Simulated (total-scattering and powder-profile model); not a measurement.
# VF₃: the same powder, randomly packed and textured

VF₃ (space group R3̄c, No. 167); a = 5.168 Å and c = 13.438 Å. The lines were simulated for Cu Kα₁ and Kα₂ radiation, once for crystallites that point in all directions alike and once for a sample with a preferred orientation. Lines that stand closer than their width are drawn as one, and each pattern is scaled to its own strongest.

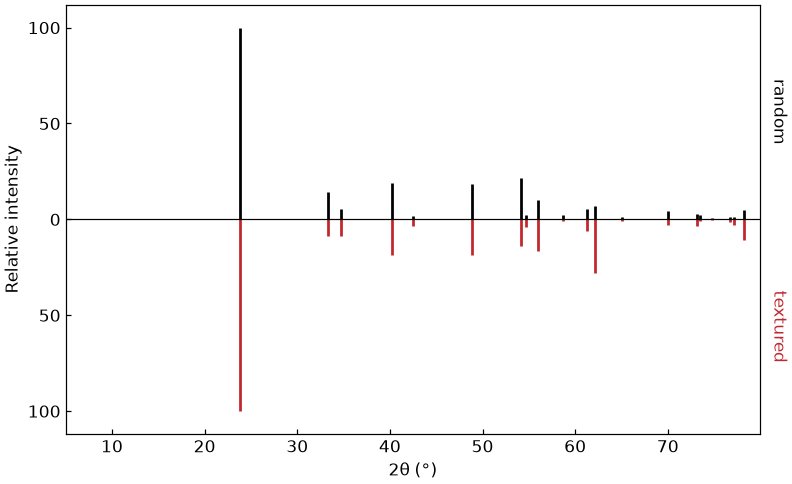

(300) at 62.2° changes most, from 7 % to 28 % of the strongest peak. The texture follows the March–Dollase function with parameter 0.5, under 1: crystallites lie mostly with (010) planes (on hexagonal axes) parallel to the sample's surface, as plates do, and reflections of planes near to them gain. Positions don't change, so such a pattern still fits the lattice but not the intensities that the structure alone would give.
